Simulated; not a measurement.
# Geometry relaxation, with input and output: CH$_{4}$NSSi (charge +1) (part 1 of 2)

The run: geometry relaxation of CH$_{4}$NSSi, charge +1. Method and program: RKS PBE-D4/def2-SVP.

Figures and captions count atoms from 1; the log counts them from 0 in places.

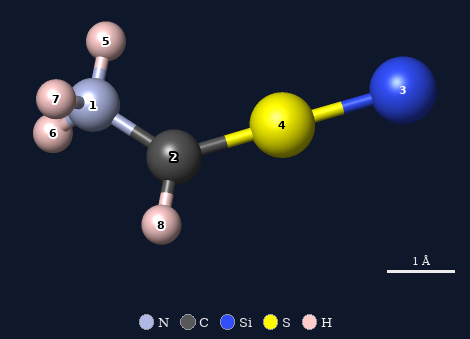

The starting structure (ball-and-stick view, seen at a tilt; atoms are numbered from 1 in the order of the input). Bond lengths as drawn: C–H 1.08 Å, C–N 1.46 Å, C–S 1.70 Å, H–N 1.02 to 1.03 Å and S–Si 1.90 Å.

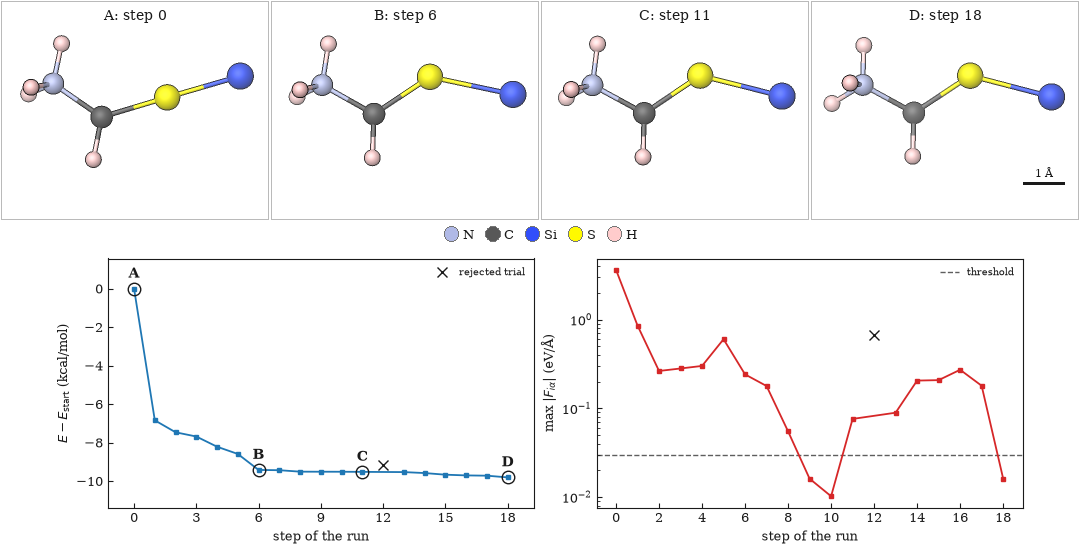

Frames of the relaxation (ball-and-stick view, seen at a tilt) above the curves, on which the letters mark them (the first geometry is step 0 here and step 1 in the log).

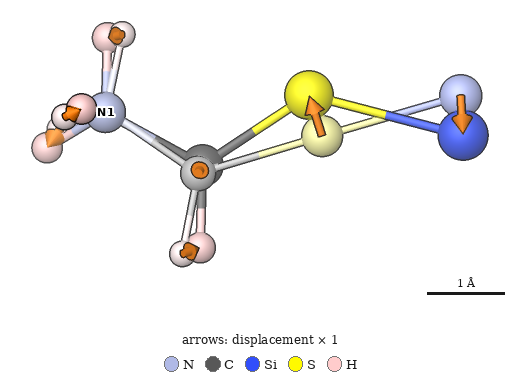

Start (faint) and end (solid) with the displacements as orange arrows, at true length (ball-and-stick view, seen at a tilt). The two geometries are laid on each other by the best rigid fit. S4 moves most after the best rigid fit: 0.57 Å. Largest moves by element: S 0.57 Å, Si 0.56 Å, H 0.39 Å, C 0.32 Å, N 0.04 Å. Among the contacts that change: Si3–S4 1.899 → 2.092 Å, N1–H7 1.026 → 1.049 Å, N1–H5 1.021 → 1.039 Å, C2–H8 1.083 → 1.097 Å. Among the angles that change: C2–S4–Si3 179.5° → 131.5°, N1–C2–S4 128.4° → 115.3°, C2–N1–H7 111.7° → 116.8°. After 18 geometry steps the energy has fallen by 9.80 kcal/mol. The largest force component goes from 3.6 to 0.016 eV/Å. The line search rejected the trial step at point 12 (counted from 0) and went back. (Atoms are counted from 1 in the order of the input.)

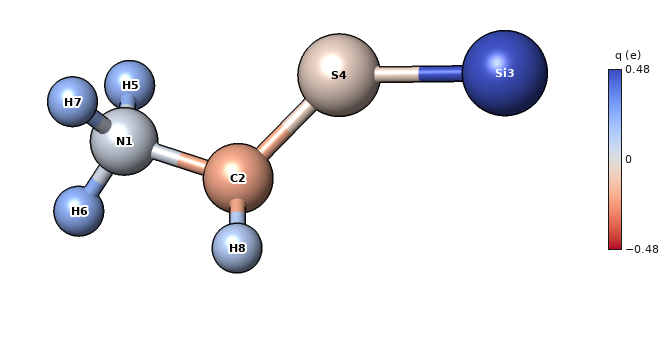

Mulliken charges, as the colour of each atom (ball-and-stick view, seen at a tilt; atoms are numbered from 1 in the order of the input). By element: N +0.04, C −0.20, Si +0.46, S −0.06 and H +0.12 to +0.22 e.

The input that produced these results follows, with the program's output.

The input
```yaml
crystal:
  periodic: [false, false, false]
  atoms:
    - {symbol: N, position_ang: [0.252269, 1.058634, 0.292662]}
    - {symbol: C, position_ang: [-0.213266, -0.324256, 0.412584]}
    - {symbol: Si, position_ang: [-0.332445, -2.889859, -2.115552]}
    - {symbol: S, position_ang: [-0.266349, -1.532671, -0.788426]}
    - {symbol: H, position_ang: [0.575734, 1.288183, -0.648339]}
    - {symbol: H, position_ang: [-0.490657, 1.729187, 0.516419]}
    - {symbol: H, position_ang: [1.036457, 1.250958, 0.924912]}
    - {symbol: H, position_ang: [-0.561744, -0.580176, 1.405741]}
basis:
  gaussian: {orbitals: def2-SVP}
total_charge: 1
hamiltonian: {xc: pbe, dispersion: d4}
relax: {f_tol: 0.03, max_steps: 250}
```

Command:
```bash
dft run in.yaml --threads 2 --pin off --events-out ev --progress --plain --max-ram 4352MiB
```

What the program printed
```
Functional definition: PBE
  name "PBE"
  cite "Perdew, Burke & Ernzerhof, Phys. Rev. Lett. 77, 3865 (1996) doi:10.1103/PhysRevLett.77.3865"
  parent pbe
  parameter kappa = 0.804
  parameter beta = 0.06672455060314922
  exchange = pbe_x(kappa = kappa, mu = beta*pi^2/3)
  correlation = pbe_c(beta = beta)
963 factors; their error is unknown
mean field evaluation 1: about -21249.9306 eV, gradient 9.7e1 eV
mean field evaluation 2: about -21001.5971 eV, gradient 2.7e2 eV
mean field evaluation 4: about -21269.1348 eV, gradient 4.2e1 eV
mean field evaluation 8: about -21275.5459 eV, gradient 4.4e-1 eV
mean field evaluation 16: about -21275.4654 eV, gradient 4.5e-4 eV
mean field -21275.46541014 eV, -781.8589327944 hartree, gradient 2.5e-5 eV, S^2 0.000000; 0 other end points of the search recorded, 0 dependent functions left out
the calculation of the forces begins
reference -21275.46544201 eV, -781.8589339655 hartree; 23, 23 occupied and 61, 61 virtual orbitals, 963 factors
relax step   1: F+E_penalty+E_count = -21275.62648232 eV  Δ(F+E_penalty+E_count) = +0.000e0 eV  max|allowed force component| = 3.646e0 eV/Å  Δτ_max = 0.0000 Å  (30 SCF iters, accepted)
these checks for a lower state are left out or cut short: starts, cluster_reference, orbital_swaps, neighbouring_geometries, increment
963 factors; their error is unknown
mean field -21275.76294507 eV, -781.8698670011 hartree, gradient 9.5e-6 eV, S^2 0.000000; 0 other end points of the search recorded, 0 dependent functions left out
[... from here on the field's lines of each further geometry are left out, up to the last ...]
relax step   2: F+E_penalty+E_count = -21275.92307235 eV  Δ(F+E_penalty+E_count) = -2.966e-1 eV  max|allowed force component| = 8.578e-1 eV/Å  Δτ_max = 0.0757 Å  (31 SCF iters, accepted)
relax step   3: F+E_penalty+E_count = -21275.94996880 eV  Δ(F+E_penalty+E_count) = -2.690e-2 eV  max|allowed force component| = 2.638e-1 eV/Å  Δτ_max = 0.0560 Å  (31 SCF iters, accepted)
relax step   4: F+E_penalty+E_count = -21275.95953791 eV  Δ(F+E_penalty+E_count) = -9.569e-3 eV  max|allowed force component| = 2.814e-1 eV/Å  Δτ_max = 0.0957 Å  (30 SCF iters, accepted)
relax step   5: F+E_penalty+E_count = -21275.98253200 eV  Δ(F+E_penalty+E_count) = -2.299e-2 eV  max|allowed force component| = 3.007e-1 eV/Å  Δτ_max = 0.1968 Å  (37 SCF iters, accepted)
relax step   6: F+E_penalty+E_count = -21275.99882623 eV  Δ(F+E_penalty+E_count) = -1.629e-2 eV  max|allowed force component| = 6.017e-1 eV/Å  Δτ_max = 0.1962 Å  (38 SCF iters, accepted)
relax step   7: F+E_penalty+E_count = -21276.03482894 eV  Δ(F+E_penalty+E_count) = -3.600e-2 eV  max|allowed force component| = 2.413e-1 eV/Å  Δτ_max = 0.1124 Å  (32 SCF iters, accepted)
relax step   8: F+E_penalty+E_count = -21276.03541372 eV  Δ(F+E_penalty+E_count) = -5.848e-4 eV  max|allowed force component| = 1.785e-1 eV/Å  Δτ_max = 0.0397 Å  (31 SCF iters, accepted)
relax step   9: F+E_penalty+E_count = -21276.03870074 eV  Δ(F+E_penalty+E_count) = -3.287e-3 eV  max|allowed force component| = 5.498e-2 eV/Å  Δτ_max = 0.0192 Å  (32 SCF iters, accepted)
relax step  10: F+E_penalty+E_count = -21276.03882572 eV  Δ(F+E_penalty+E_count) = -1.250e-4 eV  max|allowed force component| = 1.609e-2 eV/Å  Δτ_max = 0.0029 Å  (34 SCF iters, accepted)
relax step  11: F+E_penalty+E_count = -21276.03888739 eV  Δ(F+E_penalty+E_count) = -6.168e-5 eV  max|allowed force component| = 1.020e-2 eV/Å  Δτ_max = 0.0045 Å  (33 SCF iters, accepted)
relax step  12: F+E_penalty+E_count = -21276.03916053 eV  Δ(F+E_penalty+E_count) = -2.731e-4 eV  max|allowed force component| = 7.596e-2 eV/Å  Δτ_max = 0.0228 Å  (32 SCF iters, accepted)
relax step  13: F+E_penalty+E_count = -21276.02312807 eV  Δ(F+E_penalty+E_count) = +1.603e-2 eV  max|allowed force component| = 6.629e-1 eV/Å  Δτ_max = 0.1766 Å  (37 SCF iters, rejected (line search))
relax step  14: F+E_penalty+E_count = -21276.03965168 eV  Δ(F+E_penalty+E_count) = -4.911e-4 eV  max|allowed force component| = 8.924e-2 eV/Å  Δτ_max = 0.0193 Å  (32 SCF iters, accepted)
relax step  15: F+E_penalty+E_count = -21276.04182658 eV  Δ(F+E_penalty+E_count) = -2.175e-3 eV  max|allowed force component| = 2.055e-1 eV/Å  Δτ_max = 0.0996 Å  (31 SCF iters, accepted)
relax step  16: F+E_penalty+E_count = -21276.04551575 eV  Δ(F+E_penalty+E_count) = -3.689e-3 eV  max|allowed force component| = 2.079e-1 eV/Å  Δτ_max = 0.0635 Å  (31 SCF iters, accepted)
relax step  17: F+E_penalty+E_count = -21276.04712472 eV  Δ(F+E_penalty+E_count) = -1.609e-3 eV  max|allowed force component| = 2.722e-1 eV/Å  Δτ_max = 0.1016 Å  (31 SCF iters, accepted)
relax step  18: F+E_penalty+E_count = -21276.04774014 eV  Δ(F+E_penalty+E_count) = -6.154e-4 eV  max|allowed force component| = 1.797e-1 eV/Å  Δτ_max = 0.0472 Å  (30 SCF iters, accepted)
the calculation of the forces begins
reference -21275.88681711 eV, -781.8744192146 hartree; 23, 23 occupied and 61, 61 virtual orbitals, 963 factors
relax step  19: F+E_penalty+E_count = -21276.05159327 eV  Δ(F+E_penalty+E_count) = -3.853e-3 eV  max|allowed force component| = 1.617e-2 eV/Å  Δτ_max = 0.0261 Å  (32 SCF iters, accepted)
963 factors; their error is unknown
mean field evaluation 160: about -21275.9639 eV, gradient 2.0e-2 eV
mean field -21275.88678414 eV, -781.8744180033 hartree, gradient 1.9e-5 eV, S^2 0.000000; 2 other end points of the search recorded, 0 dependent functions left out
the calculation of the forces begins
reference -21275.88681711 eV, -781.8744192146 hartree; 23, 23 occupied and 61, 61 virtual orbitals, 963 factors
Total energy: -21276.05162623 eV, -781.8804758381 hartree
Atom 0 at     0.249853     1.054536     0.331147 Å, force     0.016169    -0.007531    -0.015902 eV/Å
Atom 1 at    -0.437613    -0.246027     0.193253 Å, force     0.002694    -0.003888    -0.007155 eV/Å
Atom 2 at    -0.348168    -3.182461    -1.634039 Å, force     0.002044     0.004975     0.002863 eV/Å
Atom 3 at     0.068728    -1.197954    -1.117839 Å, force    -0.009431    -0.004598     0.002066 eV/Å
Atom 4 at     0.393729     1.503475    -0.595087 Å, force     0.004872     0.010408    -0.002107 eV/Å
Atom 5 at    -0.350050     1.707736     0.872259 Å, force    -0.006090     0.004705     0.008389 eV/Å
Atom 6 at     1.185207     1.046396     0.805192 Å, force    -0.003615     0.007990     0.004537 eV/Å
Atom 7 at    -0.761687    -0.685700     1.145116 Å, force    -0.006644    -0.012061     0.007309 eV/Å
Dipole moment:     0.262072     0.901259     0.591614 e Å
```

Trajectory as extended XYZ (Å, eV, eV/Å), 19 frames, from step=1 to step=19
```
8
Properties=species:S:1:pos:R:3:forces:R:3 step=1 energy=-21275.62648
N     0.2523    1.0586    0.2927   -0.1652  -0.8886  -0.4143
C    -0.2133   -0.3243    0.4126   -0.1444  -0.7736  -0.3690
Si   -0.3324   -2.8899   -2.1156   -0.1268  -2.5395  -2.4716
S    -0.2663   -1.5327   -0.7884    0.3307   3.6463   2.9990
H     0.5757    1.2882   -0.6483    0.2287   0.1541  -0.6738
H    -0.4907    1.7292    0.5164   -0.4777   0.4950   0.1297
H     1.0365    1.2510    0.9249    0.5459   0.1762   0.4032
H    -0.5617   -0.5802    1.4057   -0.1913  -0.2699   0.3967
8
Properties=species:S:1:pos:R:3:forces:R:3 step=2 energy=-21275.92307
N     0.2507    1.0500    0.2885   -0.0656  -0.3045  -0.1096
C    -0.2282   -0.3236    0.4674   -0.1126  -0.5790  -0.2595
Si   -0.3167   -2.9029   -2.1885   -0.0140  -0.2503  -0.2384
S    -0.2581   -1.4809   -0.7594    0.1286   0.8578   0.5187
H     0.5687    1.2404   -0.6775    0.0320  -0.0386  -0.1642
H    -0.4891    1.7483    0.4957   -0.0960   0.1861   0.0287
H     1.0552    1.2644    0.9088    0.1557   0.1080   0.0960
H    -0.5825   -0.5956    1.4651   -0.0280   0.0203   0.1283
8
Properties=species:S:1:pos:R:3:forces:R:3 step=3 energy=-21275.94997
N     0.2469    1.0359    0.2861    0.0044   0.0127  -0.0012
C    -0.2391   -0.3312    0.4972   -0.0697  -0.2638  -0.0525
Si   -0.3017   -2.8709   -2.2062   -0.0076   0.0213   0.0522
S    -0.2496   -1.4454   -0.7495    0.0523   0.1394  -0.0297
H     0.5570    1.1884   -0.6947   -0.0256  -0.0462   0.0409
H    -0.4848    1.7560    0.4769    0.0353   0.0204  -0.0059
H     1.0649    1.2699    0.8914   -0.0107   0.0354  -0.0182
H    -0.5936   -0.6027    1.4988    0.0216   0.0809   0.0145
```

Timing: the run behind this (8 atoms in its input) took 29 s (wall time) on 2 threads of Intel Xeon at 2.6 GHz. The host was shared with other jobs. The program was a development build.
